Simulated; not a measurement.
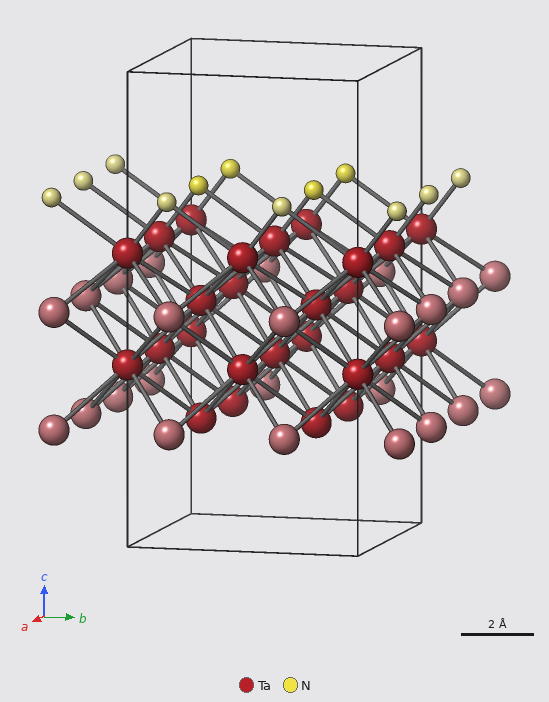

The structure as given in the input (ball-and-stick view of the 2 × 2 repeat of the cell, with the vacuum cut short, seen slightly off an axis; neighbours outside the cell are drawn fainter). An atom can appear more than once, as a periodic image. Near neighbours in the periodic cell (some may lie outside the picture): Ta has 4 Ta at 2.87 Å; Ta has 8 Ta at 2.78 to 2.87 Å; Ta has 2 N at 2.02 to 2.62 Å and 4 Ta at 2.78 Å; N has 2 Ta at 2.02 to 2.62 Å.

## Geometry relaxation, with input and output: Ta4N (part 1 of 2)

- system: Ta4N (slab, 5 atoms in the cell)
- method: DFT PBE, scalar-relativistic, plane waves, PAW, PAW set soft_1, no spin polarisation

The structure derives from an entry of the Crystallography Open Database. The input holds or restrains some coordinates. Forces given for the steps count only the free coordinates.

Output
```
Engine: dft, x86_64-unknown-linux-gnu
Pseudopotentials: kind: paw
Pseudopotential: Ta, paw, valence charge 13, recommended cutoff 420 eV (normal), [file]
Pseudopotential: N, paw, valence charge 5, recommended cutoff 420 eV (normal), [file]
Functional definition: PBE
  parameter kappa = 0.804
  parameter beta = 0.06672455060314922
  exchange = pbe_x(kappa = kappa, mu = beta*pi^2/3)
  correlation = pbe_c(beta = beta)
Crystal: 5 atoms, lattice volume = 223.612 Å³
Basis set: ecut = 420 eV, 4411 PW (Γ), exchange–correlation on 48×48×288 points (8 copies of the dense FFT grid, shifted against one another)
Bands: 35, of which v1, the nominal top of the filled ones, is band 29 counted from 1 (28 counted from 0)
Symmetry: 1 space group operations
Space group: P1 (ITA 1), of the structure as read, at distance tolerance 6.1e-5 Å
k-points: 34 of 64 (time reversal used)
Non-local potential: Ta, projectors of the file, l = 0: 3, l = 1: 2, l = 2: 2, l = 3: 1
Non-local potential: N, projectors of the file, l = 0: 2, l = 1: 2, l = 2: 1
PAW form: soft (Blöchl's): semilocal exchange-correlation on the pseudo side does not see the compensation charge
PAW one-centre angular grid: Ta, 590 points (default); XC on 64 Gauss nodes
PAW one-centre angular grid: N, 110 points (default); XC on 64 Gauss nodes
Initial density: superposition of atomic densities (neutral atoms: chi_scale 0, normalization atom)
Initial wavefunctions: pseudopotential atomic-orbital guess
Functional: x = pbe(κ = 0.804, μ = 0.2195149727645171), c = pbe(β = 0.06672455060314922)
SCF iter   1: F=—  HF=-40116.908385 eV  |F-HF|=—  |Δ(HF+E_count)|=         —  Δρ=6.74e-2  dr2=6.42e1  ethr=3.10e-3  p=-0.000 e·Å  D=-1.19e-6 V/Å  ΔV_dip=0.00 eV  dr2_dipole=2.84e1  V_vac-E_F(+/−)=7.46/7.46 eV  ⟨swp⟩=9.3  Hψ=6022  notcnv=0  defer=1
efield: sawtooth ramp at fractional position 0.8332 (placed from the atoms, in the widest stretch of the axis that holds none; the zero of the levels goes with the place), width 0.0400; the density the first Hamiltonian is built on has a dipole p = -0.000 e·Å; the dipole correction subtracts the counter field D = -1.19e-6 V/Å, which shifts the + side's vacuum level by +0.00 eV against the − side's; the planar-averaged density in the ramp window peaks in size at 1.8e-6 e/Å³
preconditioner: auto → LDOS  [metal: Δε(μ)=0.038 eV  Ē_g=5.308 eV  σ=0.100 eV  W_gap=0.21  n_scr=42 (ndim 8)  ℏωp=12.4 eV  f_vac=0.526  D(μ)=3.54/eV (n_scr^D=10)  β→1.0]
SCF iter   2: F=—  HF=-40124.926181 eV  |F-HF|=—  |Δ(HF+E_count)|=    8.02e0  Δρ=1.15e-1  dr2=5.38e2  ethr=3.10e-3  p=-0.655 e·Å  D=-5.30e-1 V/Å  ΔV_dip=10.76 eV  dr2_dipole=3.57e2  V_vac-E_F(+/−)=8.86/-1.91 eV  ⟨swp⟩=12.6  Hψ=7109  notcnv=0  defer=50  recentre
SCF iter   3: F=—  HF=-40113.765590 eV  |F-HF|=—  |Δ(HF+E_count)|=    1.12e1  Δρ=4.00e-2  dr2=2.99e1  ethr=3.10e-3  p=-0.085 e·Å  D=-6.91e-2 V/Å  ΔV_dip=1.40 eV  dr2_dipole=1.45e1  V_vac-E_F(+/−)=7.47/6.08 eV  ⟨swp⟩=8.6  Hψ=5478  notcnv=0  defer=29
SCF iter   4: F=—  HF=-40112.348098 eV  |F-HF|=—  |Δ(HF+E_count)|=    1.42e0  Δρ=5.17e-3  dr2=8.83e-1  ethr=3.10e-3  p=0.041 e·Å  D=3.30e-2 V/Å  ΔV_dip=-0.67 eV  dr2_dipole=4.66e-1  V_vac-E_F(+/−)=7.59/8.23 eV  ⟨swp⟩=4.9  Hψ=2437  notcnv=0  defer=38
SCF iter   5: F=—  HF=-40112.215841 eV  |F-HF|=—  |Δ(HF+E_count)|=   1.32e-1  Δρ=3.00e-3  dr2=1.84e-1  ethr=1.55e-3  p=-0.059 e·Å  D=-4.75e-2 V/Å  ΔV_dip=0.96 eV  dr2_dipole=1.45e-1  V_vac-E_F(+/−)=7.48/6.50 eV  ⟨swp⟩=2.6  Hψ=1529  notcnv=0  defer=37
SCF iter   6: F=—  HF=-40112.173375 eV  |F-HF|=—  |Δ(HF+E_count)|=   4.25e-2  Δρ=1.77e-3  dr2=1.29e-2  ethr=3.22e-4  p=-0.216 e·Å  D=-1.75e-1 V/Å  ΔV_dip=3.56 eV  dr2_dipole=8.25e-4  V_vac-E_F(+/−)=7.39/3.83 eV  ⟨swp⟩=3.5  Hψ=1958  notcnv=0  defer=35
SCF iter   7: F=—  HF=-40112.172630 eV  |F-HF|=—  |Δ(HF+E_count)|=   7.45e-4  Δρ=5.91e-4  dr2=1.33e-2  ethr=2.26e-5  p=-0.214 e·Å  D=-1.73e-1 V/Å  ΔV_dip=3.51 eV  dr2_dipole=4.76e-3  V_vac-E_F(+/−)=7.38/3.87 eV  ⟨swp⟩=2.8  Hψ=2183  notcnv=0  defer=31
SCF iter   8: F=—  HF=-40112.171679 eV  |F-HF|=—  |Δ(HF+E_count)|=   9.51e-4  Δρ=1.65e-4  dr2=4.31e-4  ethr=2.26e-5  p=-0.208 e·Å  D=-1.68e-1 V/Å  ΔV_dip=3.41 eV  dr2_dipole=1.52e-4  V_vac-E_F(+/−)=7.37/3.95 eV  ⟨swp⟩=1.8  Hψ=1269  notcnv=0  defer=30
SCF iter   9: F=—  HF=-40112.171658 eV  |F-HF|=—  |Δ(HF+E_count)|=   2.14e-5  Δρ=5.82e-5  dr2=1.70e-4  ethr=7.55e-7  p=-0.210 e·Å  D=-1.70e-1 V/Å  ΔV_dip=3.45 eV  dr2_dipole=1.71e-4  V_vac-E_F(+/−)=7.36/3.92 eV  ⟨swp⟩=2.5  Hψ=1619  notcnv=0  defer=30
SCF iter  10: F=-40112.171752 eV  HF=-40112.171757 eV  |F-HF|=4.37e-6  |Δ(HF+E_count)|=   9.89e-5  Δρ=1.91e-5  dr2=5.37e-6  ethr=2.74e-8  p=-0.206 e·Å  D=-1.67e-1 V/Å  ΔV_dip=3.39 eV  dr2_dipole=3.35e-6  V_vac-E_F(+/−)=7.36/3.98 eV  ⟨swp⟩=25.6  Hψ=14512  notcnv=0
SCF 1 converged in 10 iterations: F = -40112.171752 eV  dr2 = 5.37e-6
  greatest PAW one-centre occupation: 0.999 electrons in one spin orbital (limit 2), on the Ta atom at site 1 (counted from 0), in its partial waves of l = 0
relax step   1: F+E_penalty+E_count = -40112.17175237 eV  Δ(F+E_penalty+E_count) = +0.000e0 eV  max|allowed force component| = 4.402e0 eV/Å  Δτ_max = 0.0000 Å  (10 SCF iters, dr2 threshold 1.56e-5 eV, accepted)
Initial density: handed on by an earlier stage of this run
Initial wavefunctions: those handed on with the density
iter 1 solved again at ethr=1.05e-3 eV; its pass at ethr=3.10e-3 eV (dr2=5.97e-1 eV) is discarded
SCF iter   1: F=—  HF=-40112.944216 eV  |F-HF|=—  |Δ(HF+E_count)|=         —  Δρ=1.49e-2  dr2=6.35e-1  ethr=1.05e-3  p=-0.206 e·Å  D=-1.67e-1 V/Å  ΔV_dip=3.39 eV  dr2_dipole=8.75e-2  V_vac-E_F(+/−)=7.40/4.01 eV  ⟨swp⟩=1.1  Hψ=4154  notcnv=0  defer=24
efield: sawtooth ramp at fractional position 0.8332 (handed on by an earlier solve), width 0.0400; the density the first Hamiltonian is built on has a dipole p = -0.206 e·Å; the dipole correction subtracts the counter field D = -1.67e-1 V/Å, which shifts the + side's vacuum level by +3.39 eV against the − side's; the planar-averaged density in the ramp window peaks in size at 5.3e-6 e/Å³
preconditioner: auto → LDOS  [metal: Δε(μ)=0.049 eV  Ē_g=4.610 eV  σ=0.100 eV  W_gap=0.26  n_scr=42 (ndim 8)  ℏωp=12.4 eV  f_vac=0.538  D(μ)=4.40/eV (n_scr^D=12)  β→1.0]
SCF iter   2: F=—  HF=-40112.883208 eV  |F-HF|=—  |Δ(HF+E_count)|=   6.10e-2  Δρ=4.44e-3  dr2=3.31e-2  ethr=1.05e-3  p=-0.175 e·Å  D=-1.41e-1 V/Å  ΔV_dip=2.87 eV  dr2_dipole=1.32e-4  V_vac-E_F(+/−)=6.87/4.00 eV  ⟨swp⟩=2.2  Hψ=1788  notcnv=0  defer=24
SCF iter   3: F=—  HF=-40112.882235 eV  |F-HF|=—  |Δ(HF+E_count)|=   9.73e-4  Δρ=1.68e-3  dr2=1.16e-2  ethr=5.80e-5  p=-0.184 e·Å  D=-1.49e-1 V/Å  ΔV_dip=3.03 eV  dr2_dipole=1.42e-3  V_vac-E_F(+/−)=7.03/4.00 eV  ⟨swp⟩=3.0  Hψ=2514  notcnv=0  defer=26
SCF iter   4: F=—  HF=-40112.880721 eV  |F-HF|=—  |Δ(HF+E_count)|=   1.51e-3  Δρ=7.20e-4  dr2=2.10e-3  ethr=2.03e-5  p=-0.183 e·Å  D=-1.48e-1 V/Å  ΔV_dip=3.01 eV  dr2_dipole=2.75e-4  V_vac-E_F(+/−)=7.00/4.00 eV  ⟨swp⟩=2.1  Hψ=1465  notcnv=0  defer=26
SCF iter   5: F=—  HF=-40112.880529 eV  |F-HF|=—  |Δ(HF+E_count)|=   1.92e-4  Δρ=1.34e-4  dr2=8.24e-5  ethr=3.68e-6  p=-0.182 e·Å  D=-1.47e-1 V/Å  ΔV_dip=2.99 eV  dr2_dipole=1.81e-5  V_vac-E_F(+/−)=6.98/3.99 eV  ⟨swp⟩=2.0  Hψ=1569  notcnv=0  defer=26
SCF iter   6: F=-40112.880534 eV  HF=-40112.880535 eV  |F-HF|=6.06e-7  |Δ(HF+E_count)|=   5.58e-6  Δρ=2.71e-5  dr2=1.87e-6  ethr=1.44e-7  p=-0.182 e·Å  D=-1.47e-1 V/Å  ΔV_dip=2.98 eV  dr2_dipole=3.25e-10  V_vac-E_F(+/−)=6.98/3.99 eV  ⟨swp⟩=22.9  Hψ=13877  notcnv=0
SCF 2 converged in 6 iterations: F = -40112.880534 eV  dr2 = 1.87e-6
  Residual-converged pass: ⟨swp⟩=1.0  Hψ=1327  notcnv=0  max |occ|·‖R‖ = 7.1e-9 eV (tolerance 1.0e-8 eV)  dr2=1.87e-6  dr2_onsite=3.10e-8  max |Δocc| = 4.5e-10
relax step   2: F+E_penalty+E_count = -40112.88053396 eV  Δ(F+E_penalty+E_count) = -7.088e-1 eV  max|allowed force component| = 2.646e0 eV/Å  Δτ_max = 0.1950 Å  (6 SCF iters, dr2 threshold 1.00e-4 eV, accepted)
iter 1 solved again at ethr=6.21e-4 eV; its pass at ethr=3.10e-3 eV (dr2=3.54e-1 eV) is discarded
SCF iter   1: F=—  HF=-40113.186621 eV  |F-HF|=—  |Δ(HF+E_count)|=         —  Δρ=1.34e-2  dr2=3.68e-1  ethr=6.21e-4  p=-0.182 e·Å  D=-1.47e-1 V/Å  ΔV_dip=2.98 eV  dr2_dipole=9.09e-3  V_vac-E_F(+/−)=6.99/4.01 eV  ⟨swp⟩=2.0  Hψ=4568  notcnv=0  defer=30
efield: sawtooth ramp at fractional position 0.8332 (handed on by an earlier solve), width 0.0400; the density the first Hamiltonian is built on has a dipole p = -0.182 e·Å; the dipole correction subtracts the counter field D = -1.47e-1 V/Å, which shifts the + side's vacuum level by +2.98 eV against the − side's; the planar-averaged density in the ramp window peaks in size at 5.7e-6 e/Å³
preconditioner: auto → LDOS  [metal: Δε(μ)=0.010 eV  Ē_g=4.836 eV  σ=0.100 eV  W_gap=0.06  n_scr=42 (ndim 8)  ℏωp=12.4 eV  f_vac=0.545  D(μ)=4.35/eV (n_scr^D=12)  β→1.0]
SCF iter   2: F=—  HF=-40113.119768 eV  |F-HF|=—  |Δ(HF+E_count)|=   6.69e-2  Δρ=4.60e-3  dr2=4.02e-2  ethr=6.21e-4  p=-0.132 e·Å  D=-1.07e-1 V/Å  ΔV_dip=2.17 eV  dr2_dipole=2.57e-4  V_vac-E_F(+/−)=6.17/4.00 eV  ⟨swp⟩=2.7  Hψ=1901  notcnv=0  defer=30
SCF iter   3: F=—  HF=-40113.112156 eV  |F-HF|=—  |Δ(HF+E_count)|=   7.61e-3  Δρ=1.18e-3  dr2=5.04e-3  ethr=7.05e-5  p=-0.147 e·Å  D=-1.19e-1 V/Å  ΔV_dip=2.42 eV  dr2_dipole=4.65e-4  V_vac-E_F(+/−)=6.43/4.01 eV  ⟨swp⟩=2.8  Hψ=2278  notcnv=0  defer=33
SCF iter   4: F=—  HF=-40113.111307 eV  |F-HF|=—  |Δ(HF+E_count)|=   8.48e-4  Δρ=3.02e-4  dr2=3.96e-4  ethr=8.83e-6  p=-0.146 e·Å  D=-1.18e-1 V/Å  ΔV_dip=2.40 eV  dr2_dipole=5.46e-5  V_vac-E_F(+/−)=6.40/4.00 eV  ⟨swp⟩=2.3  Hψ=1891  notcnv=0  defer=33
SCF iter   5: F=-40113.111266 eV  HF=-40113.111285 eV  |F-HF|=1.87e-5  |Δ(HF+E_count)|=   2.27e-5  Δρ=8.44e-5  dr2=2.64e-5  ethr=1.75e-7  p=-0.146 e·Å  D=-1.18e-1 V/Å  ΔV_dip=2.40 eV  dr2_dipole=4.83e-6  V_vac-E_F(+/−)=6.40/4.00 eV  ⟨swp⟩=22.1  Hψ=13749  notcnv=0
SCF 3 converged in 5 iterations: F = -40113.111266 eV  dr2 = 2.64e-5
relax step   3: F+E_penalty+E_count = -40113.11126582 eV  Δ(F+E_penalty+E_count) = -2.307e-1 eV  max|allowed force component| = 5.181e-1 eV/Å  Δτ_max = 0.1950 Å  (5 SCF iters, dr2 threshold 1.00e-4 eV, accepted)
SCF iter   1: F=—  HF=-40113.119814 eV  |F-HF|=—  |Δ(HF+E_count)|=         —  Δρ=1.90e-3  dr2=6.18e-3  ethr=1.44e-4  p=-0.146 e·Å  D=-1.18e-1 V/Å  ΔV_dip=2.40 eV  dr2_dipole=1.74e-5  V_vac-E_F(+/−)=6.40/4.00 eV  ⟨swp⟩=2.0  Hψ=2342  notcnv=0  defer=27
efield: sawtooth ramp at fractional position 0.8332 (handed on by an earlier solve), width 0.0400; the density the first Hamiltonian is built on has a dipole p = -0.146 e·Å; the dipole correction subtracts the counter field D = -1.18e-1 V/Å, which shifts the + side's vacuum level by +2.40 eV against the − side's; the planar-averaged density in the ramp window peaks in size at 5.9e-6 e/Å³
preconditioner: auto → LDOS  [metal: Δε(μ)=0.020 eV  Ē_g=4.748 eV  σ=0.100 eV  W_gap=0.11  n_scr=42 (ndim 8)  ℏωp=12.4 eV  f_vac=0.546  D(μ)=4.19/eV (n_scr^D=10)  β→1.0]
SCF iter   2: F=—  HF=-40113.118401 eV  |F-HF|=—  |Δ(HF+E_count)|=   1.41e-3  Δρ=7.48e-4  dr2=1.16e-3  ethr=1.08e-5  p=-0.154 e·Å  D=-1.25e-1 V/Å  ΔV_dip=2.53 eV  dr2_dipole=3.37e-6  V_vac-E_F(+/−)=6.53/4.00 eV  ⟨swp⟩=3.2  Hψ=2302  notcnv=0  defer=27
SCF iter   3: F=—  HF=-40113.118162 eV  |F-HF|=—  |Δ(HF+E_count)|=   2.39e-4  Δρ=1.26e-4  dr2=3.94e-5  ethr=2.03e-6  p=-0.152 e·Å  D=-1.23e-1 V/Å  ΔV_dip=2.49 eV  dr2_dipole=1.22e-7  V_vac-E_F(+/−)=6.49/4.00 eV  ⟨swp⟩=2.6  Hψ=1986  notcnv=0  defer=27
SCF iter   4: F=-40113.118160 eV  HF=-40113.118160 eV  |F-HF|=1.28e-7  |Δ(HF+E_count)|=   2.03e-6  Δρ=2.90e-5  dr2=2.42e-6  ethr=2.94e-8  p=-0.152 e·Å  D=-1.23e-1 V/Å  ΔV_dip=2.50 eV  dr2_dipole=2.16e-7  V_vac-E_F(+/−)=6.50/4.00 eV  ⟨swp⟩=21.1  Hψ=14103  notcnv=0
SCF 4 converged in 4 iterations: F = -40113.118160 eV  dr2 = 2.42e-6
relax step   4: F+E_penalty+E_count = -40113.11815972 eV  Δ(F+E_penalty+E_count) = -6.894e-3 eV  max|allowed force component| = 4.240e-2 eV/Å  Δτ_max = 0.0291 Å  (4 SCF iters, dr2 threshold 1.68e-5 eV, accepted)
SCF iter   1: F=—  HF=-40113.118094 eV  |F-HF|=—  |Δ(HF+E_count)|=         —  Δρ=1.41e-4  dr2=3.31e-5  ethr=6.44e-7  p=-0.152 e·Å  D=-1.23e-1 V/Å  ΔV_dip=2.50 eV  dr2_dipole=1.80e-7  V_vac-E_F(+/−)=6.50/4.00 eV  ⟨swp⟩=2.0  Hψ=2202  notcnv=0
efield: sawtooth ramp at fractional position 0.8332 (handed on by an earlier solve), width 0.0400; the density the first Hamiltonian is built on has a dipole p = -0.152 e·Å; the dipole correction subtracts the counter field D = -1.23e-1 V/Å, which shifts the + side's vacuum level by +2.50 eV against the − side's; the planar-averaged density in the ramp window peaks in size at 6.0e-6 e/Å³
preconditioner: auto → LDOS  [metal: Δε(μ)=0.020 eV  Ē_g=4.755 eV  σ=0.100 eV  W_gap=0.11  n_scr=42 (ndim 8)  ℏωp=12.4 eV  f_vac=0.546  D(μ)=4.21/eV (n_scr^D=10)  β→1.0]
SCF iter   2: F=—  HF=-40113.118211 eV  |F-HF|=—  |Δ(HF+E_count)|=   1.16e-4  Δρ=5.94e-5  dr2=8.19e-6  ethr=5.81e-8  p=-0.151 e·Å  D=-1.23e-1 V/Å  ΔV_dip=2.49 eV  dr2_dipole=6.82e-8  V_vac-E_F(+/−)=6.49/4.00 eV  ⟨swp⟩=3.0  Hψ=2439  notcnv=0
SCF iter   3: F=—  HF=-40113.118210 eV  |F-HF|=—  |Δ(HF+E_count)|=   6.78e-8  Δρ=8.76e-6  dr2=2.01e-7  ethr=1.44e-8  p=-0.152 e·Å  D=-1.23e-1 V/Å  ΔV_dip=2.49 eV  dr2_dipole=8.20e-10  V_vac-E_F(+/−)=6.49/4.00 eV  ⟨swp⟩=2.1  Hψ=1902  notcnv=0
SCF iter   4: F=-40113.118211 eV  HF=-40113.118211 eV  |F-HF|=3.40e-8  |Δ(HF+E_count)|=   8.21e-8  Δρ=1.68e-6  dr2=7.85e-9  ethr=1.75e-10  p=-0.152 e·Å  D=-1.23e-1 V/Å  ΔV_dip=2.49 eV  dr2_dipole=1.77e-10  V_vac-E_F(+/−)=6.49/4.00 eV  ⟨swp⟩=15.4  Hψ=10264  notcnv=0
SCF 5 converged in 4 iterations: F = -40113.118211 eV  dr2 = 7.85e-9
relax step   5: F+E_penalty+E_count = -40113.11821059 eV  Δ(F+E_penalty+E_count) = -5.088e-5 eV  max|allowed force component| = 8.922e-4 eV/Å  Δτ_max = 0.0022 Å  (4 SCF iters, accepted)
```

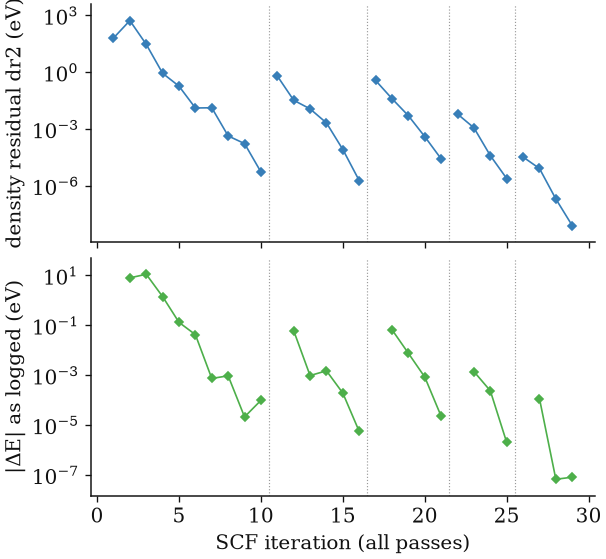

Convergence of the self-consistent field: density residual dr2 and size of the energy change against the SCF iteration. The dotted lines part the SCF passes of the relaxation: geometry steps, rejected trials and re-solves on a re-selected basis. The 5 passes take 4 to 10 iterations each, 29 in all.

A run of the PBE relaxation behind this (5 atoms in its input) took 2.4 min (wall time) on one thread of Arm Neoverse V1, with a peak memory of 0.5 GiB. Launch command: `dft run input.yaml --threads 1 --pin off --max-ram 3072MiB --backend cpu --events-out ev --progress --plain --runs-dir out`. The host was shared, so the time is rough. The program was a development build.
